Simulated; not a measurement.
**Collinear magnetic orders of Mn3Sn**

Aim: find out whether Mn3Sn carries moments, and which collinear order costs least.

Calculated with an electronic-structure code; PBE; plane-wave spin-polarised DFT, collinear, PAW, self-consistent single point; PAW set soft_1.

**Measured values to reproduce.**

“Flat band-engineered spin-density wave and the emergent multi-k magnetic state in the topological kagome metal Mn3Sn” (2023, arxiv:2306.04312) quotes from earlier work for Mn3Sn, hexagonal kagome, inverse triangular antiferromagnet (bulk crystal): moment (ordered moment per Mn, earlier study) 3 ± 0.01 μB [literature value from an earlier study, temperature not stated; this work finds about …].

### 1. The structure

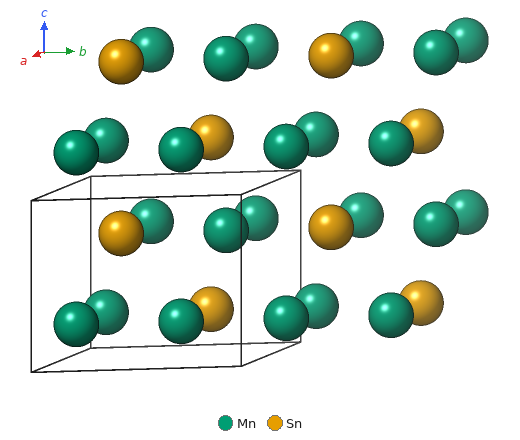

The cell as given, slightly off an axis (manganese teal, tin orange). 1×2×2 cells are drawn.

### 2. Start 1: ferro ++++++

The density is converged from the given moments; the state reached depends on that start.

All moments start parallel, the simplest order.

Input file input.yaml:

```yaml
crystal:
  lattice:
    - [5.67, 0.0, 0.0]
    - [-2.835, 4.9103640395, 0.0]
    - [0.0, 0.0, 4.53]
  atoms:
    - { symbol: Mn, position: [0.833, 0.666, 0.25], spin: 3.5 }
    - { symbol: Mn, position: [0.167, 0.833, 0.75], spin: 3.5 }
    - { symbol: Mn, position: [0.334, 0.167, 0.25], spin: 3.5 }
    - { symbol: Mn, position: [0.167, 0.334, 0.75], spin: 3.5 }
    - { symbol: Mn, position: [0.833, 0.167, 0.25], spin: 3.5 }
    - { symbol: Mn, position: [0.666, 0.833, 0.75], spin: 3.5 }
    - { symbol: Sn, position: [0.3333333333, 0.6666666667, 0.25] }
    - { symbol: Sn, position: [0.6666666667, 0.3333333333, 0.75] }
magnetization:
  spin_polarized: true
kpoints:
  mp_grid: { grid: [8, 8, 8] }
hamiltonian:
  xc: pbe
  pseudopotentials: { kind: paw, paw: { folder: soft_1 } }
scf:
  occupations: { method: fermi_dirac, width: 0.05 }
  lower_state_search: "off"
checkpoint:
  write: ground.run
  compress: false
  write_wavefunctions: false
  write_every: 100000
output:
  write_density: true
  write_potential: true
  elf: true
  volumetric_format: npy
```

Started as:

```bash
$ dft run input.yaml --threads 4 --pin off --max-ram 15360MiB --backend cpu --events-out ev --progress --plain --runs-dir out
```

Numbers of over 12 decimals in the logs are rounded to 6 here.

The program printed:

```text
Engine: dft, aarch64-unknown-linux-gnu
Pseudopotentials: kind: paw
Pseudopotential: Mn, paw, valence charge 15, recommended cutoff 420 eV (normal), soft_1/Mn.paw
Pseudopotential: Sn, paw, valence charge 14, recommended cutoff 420 eV (normal), soft_1/Sn.paw
Functional definition: PBE
  parameter kappa = 0.804
  parameter beta = 0.066725
  exchange = pbe_x(kappa = kappa, mu = beta*pi^2/3)
  correlation = pbe_c(beta = beta)
Crystal: 8 atoms, lattice volume = 126.123 Å³
Basis set: ecut = 420 eV, 2451 PW (Γ)
Bands: 84, of which v1, the nominal top of the filled ones, is band 59 counted from 1 (58 counted from 0)
Symmetry: 24 space group operations
Space group: P63/mmc (ITA 194), of the structure as read, at distance tolerance 5.0e-5 Å
Magnetic group: BNS 194.263 (UNI 1493), of the structure as read, at distance tolerance 5.0e-5 Å
k-points: 50 of 512
Non-local potential: Mn, projectors of the file, l = 0: 3, l = 1: 2, l = 2: 3, l = 3: 1
Non-local potential: Sn, projectors of the file, l = 0: 2, l = 1: 2, l = 2: 2, l = 3: 1
PAW form: soft (Blöchl's): semilocal exchange-correlation on the pseudo side does not see the compensation charge
PAW one-centre angular grid: Mn, 590 points (default); XC on 64 Gauss nodes
PAW one-centre angular grid: Sn, 590 points (default); XC on 64 Gauss nodes
Initial density: superposition of atomic densities (chi_scale 0.1, normalization cell)
Starting moments: Σ|m| = 21 μB on 6 of 8 sites
Initial wavefunctions: pseudopotential atomic-orbital guess
Functional: x = pbe(κ = 0.804, μ = 0.219515), c = pbe(β = 0.066725)
SCF iter   1: F=—  HF=-35440.297157 eV  |F-HF|=—  |Δ(HF+E_count)|=         —  Δρ=2.60e-2 (↑2.60e-2 ↓2.55e-2)  dr2=3.96e0  dr2_m=9.41e-2  M=19.216 μB ∫|m|=19.925 μB  β_m=0.30  ethr=3.10e-3  ⟨swp⟩=5.8  Hψ=30996  notcnv=0  defer=28
Mixer restart at iter 1: flushing history
preconditioner: auto → Kerker (q_TF=auto, 2.698 Å⁻¹)  [metal: Δε(μ)=0.008 eV  Ē_g=11.591 eV  σ=0.050 eV  W_gap=0.04  n_scr=44 (ndim 8)  ℏωp=27.7 eV  f_vac=0.000  D(μ)=5.30/eV (n_scr^D=44)]
spin=Collinear: Kerker preconditioning applied to the charge; magnetization (m = ρ↑ − ρ↓) channel mixes plain (no charge-response kernel on spin).
spin-set hold released at iteration 1 (the charge has settled, or the pull on large starting moments outlasts its swing): the magnetisation degrees of freedom join the quasi-Newton model from the next iteration; the mixer history was flushed
SCF iter   2: F=—  HF=-35440.065325 eV  |F-HF|=—  |Δ(HF+E_count)|=   2.32e-1  Δρ=1.59e-2 (↑1.22e-2 ↓1.59e-2)  dr2=1.48e0  dr2_m=6.42e-2  M=19.065 μB ∫|m|=19.833 μB  β_m=0.45  ethr=3.10e-3  ⟨swp⟩=2.0  Hψ=11072  notcnv=0  defer=874
SCF iter   3: F=—  HF=-35439.942587 eV  |F-HF|=—  |Δ(HF+E_count)|=   1.23e-1  Δρ=8.10e-3 (↑7.19e-3 ↓8.10e-3)  dr2=5.05e-1  dr2_m=1.14e-2  M=18.926 μB ∫|m|=19.828 μB  β_m=0.52  ethr=1.25e-3  ⟨swp⟩=2.0  Hψ=10393  notcnv=0  defer=873
SCF iter   4: F=—  HF=-35439.838704 eV  |F-HF|=—  |Δ(HF+E_count)|=   1.04e-1  Δρ=2.33e-3 (↑2.16e-3 ↓2.33e-3)  dr2=2.89e-2  dr2_m=2.46e-4  M=18.820 μB ∫|m|=19.811 μB  β_m=0.75  ethr=4.28e-4  ⟨swp⟩=2.2  Hψ=12522  notcnv=0  defer=872
SCF iter   5: F=—  HF=-35439.836977 eV  |F-HF|=—  |Δ(HF+E_count)|=   1.73e-3  Δρ=1.10e-3 (↑9.50e-4 ↓1.10e-3)  dr2=5.25e-3  dr2_m=2.73e-5  M=18.850 μB ∫|m|=19.832 μB  β_m=0.88  ethr=2.45e-5  ⟨swp⟩=2.0  Hψ=11625  notcnv=0  defer=871
SCF iter   6: F=—  HF=-35439.835438 eV  |F-HF|=—  |Δ(HF+E_count)|=   1.54e-3  Δρ=7.55e-4 (↑7.55e-4 ↓2.50e-4)  dr2=9.48e-4  dr2_m=8.27e-5  M=18.869 μB ∫|m|=19.852 μB  β_m=0.94  ethr=4.45e-6  ⟨swp⟩=2.0  Hψ=9793  notcnv=0  defer=871
SCF iter   7: F=—  HF=-35439.835488 eV  |F-HF|=—  |Δ(HF+E_count)|=   4.93e-5  Δρ=3.13e-4 (↑3.13e-4 ↓9.99e-5)  dr2=1.69e-4  dr2_m=1.53e-5  M=18.871 μB ∫|m|=19.854 μB  β_m=0.97  ethr=8.04e-7  ⟨swp⟩=2.0  Hψ=9640  notcnv=0  defer=871
SCF iter   8: F=—  HF=-35439.835462 eV  |F-HF|=—  |Δ(HF+E_count)|=   2.60e-5  Δρ=2.33e-5 (↑2.33e-5 ↓1.35e-5)  dr2=1.48e-6  dr2_m=1.51e-7  M=18.872 μB ∫|m|=19.855 μB  β_m=0.98  ethr=1.43e-7  ⟨swp⟩=2.0  Hψ=9584  notcnv=0  defer=871
SCF iter   9: F=—  HF=-35439.835462 eV  |F-HF|=—  |Δ(HF+E_count)|=   3.85e-7  Δρ=4.50e-6 (↑4.20e-6 ↓4.50e-6)  dr2=9.13e-8  dr2_m=1.02e-9  M=18.872 μB ∫|m|=19.855 μB  β_m=0.97  ethr=8.47e-11  ⟨swp⟩=8.4  Hψ=36781  notcnv=0
SCF iter  10: F=-35439.835462 eV  HF=-35439.835462 eV  |F-HF|=1.76e-8  |Δ(HF+E_count)|=   2.29e-8  Δρ=2.16e-6 (↑2.16e-6 ↓2.01e-6)  dr2=1.98e-8  dr2_m=1.02e-10  M=18.872 μB ∫|m|=19.855 μB  ethr=7.73e-11  ⟨swp⟩=1.0  Hψ=19812  notcnv=0
SCF 1 converged in 10 iterations: F = -35439.835462 eV  dr2 = 1.98e-8
  greatest PAW one-centre occupation: 1.000 electrons in one spin orbital (limit 2), on the Mn atom at site 5 (counted from 0), in its partial waves of l = 0
SCF converged after 10 iterations
Magnetization: 18.8719 μB (68.4360 up, 49.5640 down)
Absolute magnetization: 19.8686 μB (∫|ρ↑−ρ↓|, with the PAW one-centre terms)
Spin contamination: 0.3913 ħ² per cell (⟨S²⟩ above its minimum at these occupations)
Per-site moments (μB) at R_I (Å): [(3.149804, 1.151946), (3.149804, 1.151946), (3.149804, 1.151946), (3.149804, 1.151946), (3.149804, 1.151946), (3.149804, 1.151946), (-0.129031, 1.151946), (-0.129031, 1.151946)]
Free energy (F): -35439.835462 eV
Harris-Foulkes:  -35439.835462 eV  (|F-HF|=1.76e-8)
Internal energy: -35439.793180 eV  (E = F + TS)
E sigma→0 (E₀):  -35439.814321 eV
Entropy (-TS):   -0.042282 eV (-5.285 meV/atom)
Fermi energy:    15.116214 eV
--- Per-component energies (eV) ---
  E_band       = -1432.535428
  E_kinetic    = 2239.105057
  E_local      = -14395.301819  (includes V_loc(G=0)·N_el)
  E_nonlocal   = 3066.795266
  E_hartree    = 5712.107109
  E_xc         = -901.015940
  E_vxc        = -990.674327  (∫ρ·V_xc dr)
  E_paw        = -16722.393977  (= ΣΔE_a)
  E_vpaw       = -2776.660798  (= ΣTr[D̂ρ^β])
  E_aug_tail   = 0.001250  (compensation charges beyond the density's cutoff)
  E_ewald      = -14439.090126
  E_smearing   = -0.042282  (= −TS)
  E_closure    = 0.000000  (closes the sum)
  Σ components = -35439.835462   (vs F -35439.835462, Δ=0.00e0)
--- Band table (eV; the first three rows and the last of 100) ---
  k-point 0 ↑: bands = [... 55 lower, 13.6371, 13.6371, 13.7564, 13.7564, 13.9758, 13.9758, 13.9892, 13.9892, ... 21 higher]
  k-point 1 ↑: bands = [... 55 lower, 13.6332, 13.6332, 13.6954, 13.6954, 13.9701, 13.9701, 13.9931, 13.9931, ... 21 higher]
  k-point 2 ↑: bands = [... 55 lower, 13.5948, 13.5948, 13.5979, 13.5979, 13.9617, 13.9617, 13.9644, 13.9644, ... 21 higher]
  k-point 49 ↓: bands = [... 55 lower, 15.8986, 16.3600, 16.3600, 16.4438, 16.4438, 16.8362, 16.8362, 17.0657, ... 21 higher]
```

Run time: 20 s. Hardware: 4 threads of Arm Neoverse V2, shared host; peak memory 0.98 GiB; 76 s of CPU time.

In the SCF lines HF is the Harris–Foulkes energy and dr2 the Hartree energy of the density residual, in eV; the loop may stop once dr2 is under the threshold and the program's other checks hold. Hψ counts applications of the Hamiltonian.

Site moment by atom:

```csv
atom,site moment (μB)
Mn1,3.15
Mn2,3.15
Mn3,3.15
Mn4,3.15
Mn5,3.15
Mn6,3.15
Sn7,-0.13
Sn8,-0.13
```

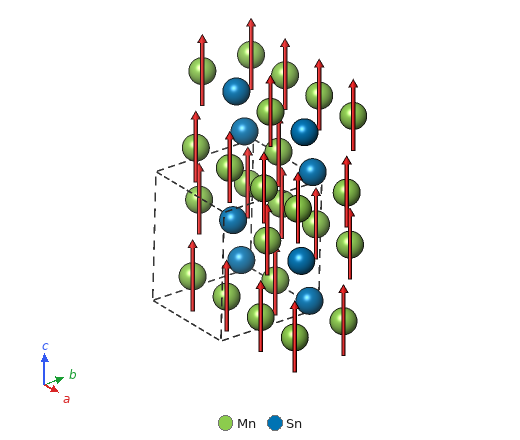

Site moment as arrows, the longest 3.15 μB. Up and down stand for the sign. Arrows give size and sign along the axis of quantisation, drawn up and down the page. 2×1×2 cells are drawn.

The run ends ferromagnetic, with moments up to 3.15 μB.

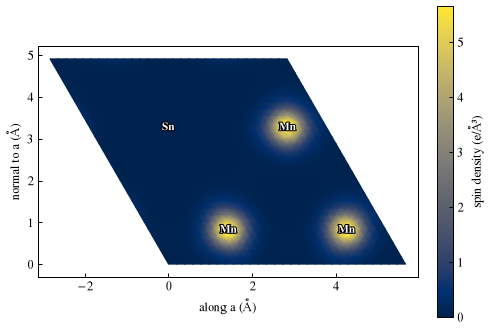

Spin density in the ab plane at fractional z = 0.250, with atoms of Mn and Sn within 0.2 Å of it.

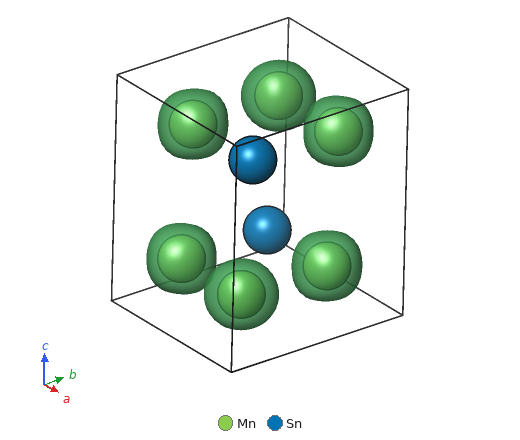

Surface of spin density = 0.49 e/Å³, which holds about 70 % of the integral of its size.

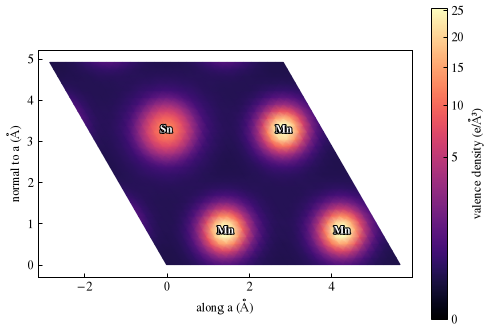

Valence density in the ab plane at fractional z = 0.250, with atoms of Mn and Sn within 0.2 Å of it. It is the smooth field of the valence electrons, not physical close to the nuclei. The colour scale is stretched toward low values.

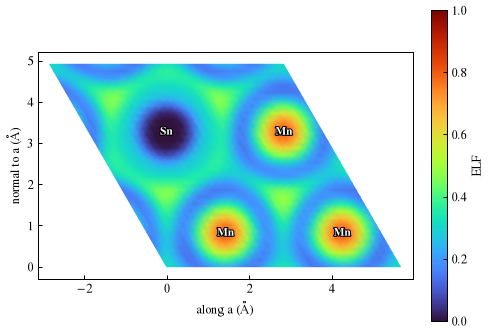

ELF in the ab plane at fractional z = 0.250, with atoms of Mn and Sn within 0.2 Å of it. It is the smooth field of the valence electrons, not physical close to the nuclei.

### 3. Start 2: antiferro +++−−−

Now an order with opposed moments, at the same cutoff and smearing.

input.yaml, the sections that differ from step 2:

```yaml
crystal:
  lattice:
    - [5.67, 0.0, 0.0]
    - [-2.835, 4.9103640395, 0.0]
    - [0.0, 0.0, 4.53]
  atoms:
    - { symbol: Mn, position: [0.833, 0.666, 0.25], spin: 3.5 }
    - { symbol: Mn, position: [0.167, 0.833, 0.75], spin: 3.5 }
    - { symbol: Mn, position: [0.334, 0.167, 0.25], spin: 3.5 }
    - { symbol: Mn, position: [0.167, 0.334, 0.75], spin: -3.5 }
    - { symbol: Mn, position: [0.833, 0.167, 0.25], spin: -3.5 }
    - { symbol: Mn, position: [0.666, 0.833, 0.75], spin: -3.5 }
    - { symbol: Sn, position: [0.3333333333, 0.6666666667, 0.25] }
    - { symbol: Sn, position: [0.6666666667, 0.3333333333, 0.75] }
# magnetization, kpoints, hamiltonian, scf, checkpoint: as in step 2
# output: removed
```

The program printed:

```text
[...]
Crystal: 8 atoms, lattice volume = 126.123 Å³
Basis set: ecut = 420 eV, 2451 PW (Γ)
Bands: 84, of which v1, the nominal top of the filled ones, is band 59 counted from 1 (58 counted from 0)
Symmetry: 4 space group operations
[...]
k-points: 105 of 512 (time reversal used)
[...]
Starting moments: Σ|m| = 21 μB on 6 of 8 sites
Starting magnetic order: antiferromagnet; an inversion exchanges its spin sublattices: spin-degenerate at every k-point
[...]
iter 1 solved again at ethr=2.61e-3 eV; its pass at ethr=3.10e-3 eV (dr2=3.08e0 eV) is discarded
[...]
SCF iter  16: F=-35439.571784 eV  HF=-35439.571784 eV  |F-HF|=3.86e-8  |Δ(HF+E_count)|=   1.01e-7  Δρ=4.92e-6 (↑4.48e-6 ↓4.92e-6)  dr2=6.11e-8  dr2_m=7.58e-9  M=-0.000 μB ∫|m|=18.951 μB  ethr=8.47e-11  ⟨swp⟩=1.0  Hψ=33837  notcnv=0
SCF 1 converged in 16 iterations: F = -35439.571784 eV  dr2 = 6.11e-8
[...]
SCF converged after 16 iterations
Magnetization: -0.0000 μB (59.0000 up, 59.0000 down)
Absolute magnetization: 18.9606 μB (∫|ρ↑−ρ↓|, with the PAW one-centre terms)
[...]
Per-site moments (μB) at R_I (Å): [(2.962508, 1.151946), (3.142081, 1.151946), (2.962508, 1.151946), (-2.962506, 1.151946), (-3.142099, 1.151946), (-2.962506, 1.151946), (0.00274307, 1.151946), (-0.0027432, 1.151946)]
Free energy (F): -35439.571784 eV
[...]
Internal energy: -35439.470630 eV  (E = F + TS)
E sigma→0 (E₀):  -35439.521207 eV
Entropy (-TS):   -0.101154 eV (-12.644 meV/atom)
Fermi energy:    15.126616 eV
[...]
```

The job ended after 69 s (4 threads; peak memory 1.6 GiB; 4.6 min of CPU time).

Site moment by atom:

| atom | site moment (μB) |
| --- | --- |
| Mn1 | 2.96 |
| Mn2 | 3.14 |
| Mn3 | 2.96 |
| Mn4 | -2.96 |
| Mn5 | -3.14 |
| Mn6 | -2.96 |
| Sn7 | 0.00 |
| Sn8 | 0.00 |

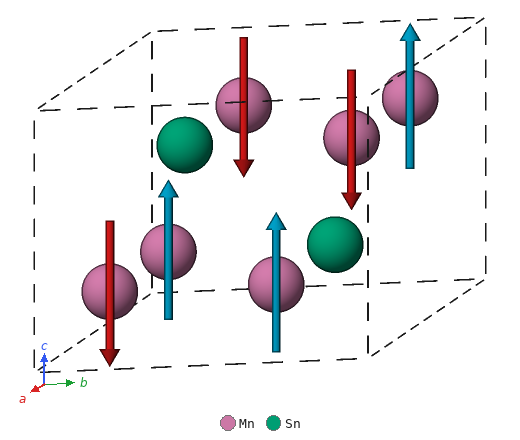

Site moment as arrows, the longest 3.14 μB. Up and down stand for the sign. Arrows give size and sign along the axis of quantisation, drawn up and down the page. The two directions have two colours.

The run ends antiferromagnetic, with moments up to 3.14 μB, 33.0 meV an atom above the first run in free energy.

### 4. Order 3, typed as antiferro +−+−+−

The density is converged from the given moments; the state reached depends on that start.

input.yaml, the sections that differ from step 3:

```yaml
crystal:
  lattice:
    - [5.67, 0.0, 0.0]
    - [-2.835, 4.9103640395, 0.0]
    - [0.0, 0.0, 4.53]
  atoms:
    - { symbol: Mn, position: [0.833, 0.666, 0.25], spin: 3.5 }
    - { symbol: Mn, position: [0.167, 0.833, 0.75], spin: -3.5 }
    - { symbol: Mn, position: [0.334, 0.167, 0.25], spin: 3.5 }
    - { symbol: Mn, position: [0.167, 0.334, 0.75], spin: -3.5 }
    - { symbol: Mn, position: [0.833, 0.167, 0.25], spin: 3.5 }
    - { symbol: Mn, position: [0.666, 0.833, 0.75], spin: -3.5 }
    - { symbol: Sn, position: [0.3333333333, 0.6666666667, 0.25] }
    - { symbol: Sn, position: [0.6666666667, 0.3333333333, 0.75] }
# magnetization, kpoints, hamiltonian, scf, checkpoint: as in step 3
```

The program printed:

```text
[...]
Crystal: 8 atoms, lattice volume = 126.123 Å³
Basis set: ecut = 420 eV, 2451 PW (Γ)
Bands: 84, of which v1, the nominal top of the filled ones, is band 59 counted from 1 (58 counted from 0)
Symmetry: 12 space group operations
[...]
k-points: 50 of 512 (time reversal used)
[...]
Starting moments: Σ|m| = 21 μB on 6 of 8 sites
[...]
Per-site moments (μB) at R_I (Å): [(2.964839, 1.151946), (-2.964842, 1.151946), (2.964839, 1.151946), (-2.964842, 1.151946), (2.964839, 1.151946), (-2.964842, 1.151946), (-0.00730066, 1.151946), (0.00730101, 1.151946)]
Free energy (F): -35439.903341 eV
[...]
Internal energy: -35439.818616 eV  (E = F + TS)
E sigma→0 (E₀):  -35439.860979 eV
Entropy (-TS):   -0.084725 eV (-10.591 meV/atom)
Fermi energy:    15.132487 eV
[...]
[key lines of the parts left out:]
SCF converged after 13 iterations
Magnetization: -0.0000 μB (59.0000 up, 59.0000 down)
```

Run time: 29 s. Hardware: 4 threads; peak memory 1 GiB.

Site moment by atom:

```
atom  site moment (μB)
 Mn1              2.96
 Mn2             -2.96
 Mn3              2.96
 Mn4             -2.96
 Mn5              2.96
 Mn6             -2.96
 Sn7             -0.01
 Sn8              0.01
```

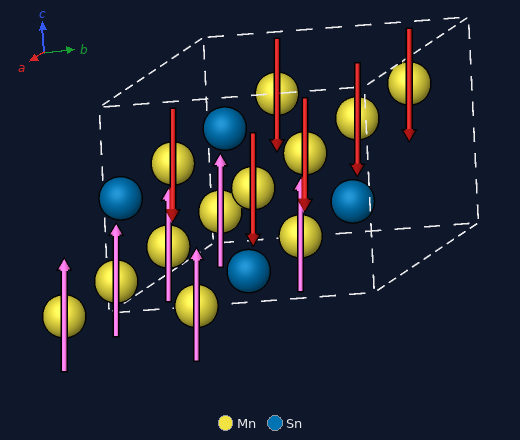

Site moment as arrows, the longest 2.96 μB. Up and down stand for the sign. Arrows give size and sign along the axis of quantisation, drawn up and down the page. The two directions have two colours. 2×1×1 cells are drawn.

The run ends antiferromagnetic, with moments up to 2.96 μB, 8.48 meV an atom below the first run in free energy.

(Continued in part 2 of 2.)

[Logs and program files are shortened in this print: banners, set-up blocks, solver, clock and traceback lines can be left out without a mark of their own.]

[Logs are printed without paths, hosts, clocks, repeated set-up lines and the standing remarks that a program may print on its own settings, such as how far it seeks lower states.]

[Hosts, paths, dates, database ids (printed as entryN), source tags and the programs' standing remarks are cut or masked in the printed files.]

[Where a cell is said to come from a database of computed structures, the database is the Materials Project.]
